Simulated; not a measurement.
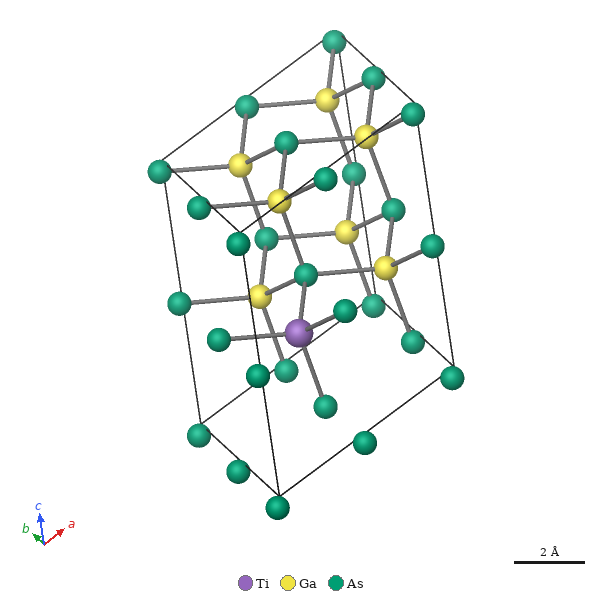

An orthographic ball-and-stick view of the structure, slightly off an axis. The wireframe shows the supercell. The host is GaAs, in a cell of 16 sites, and the cell carries a charge of -1.

### Name the defect and give its surroundings.

Titanium on a gallium site (a substitutional impurity). It is bonded to four As in a tetrahedral arrangement at about 2.4 Å.

Run with DFT LDA, scalar-relativistic, plane waves, PAW and these settings: a cutoff energy of 420 eV, a 3×3×3 mesh of k-points, Gaussian smearing of 0.02 eV, collinear spins.

### Is there a net spin in the supercell?

Yes, a net moment of 1.1 μB per cell in this solution, though bands are partly filled on the k-mesh, so it needn't be a moment of the defect.

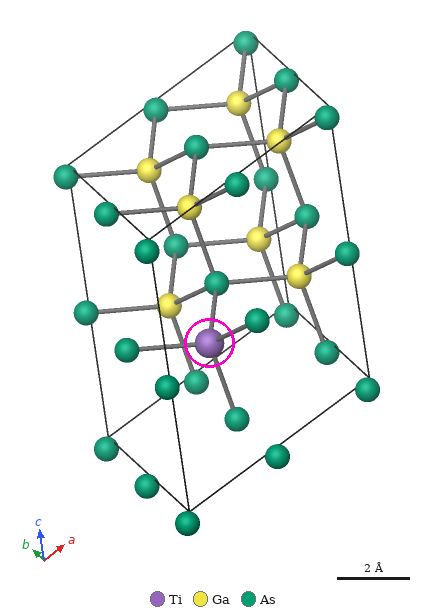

The same cell with a ring at the defect's site.

The atoms were relaxed in the host's cell with DFT LDA, scalar-relativistic, plane waves, PAW.

The LDA relaxation behind this (16 atoms in its input) took 2.3 min on 4 threads of Intel Xeon at 2.7 GHz, with a peak memory of 1.9 GiB. The machine was shared with other jobs. The program was a development build.
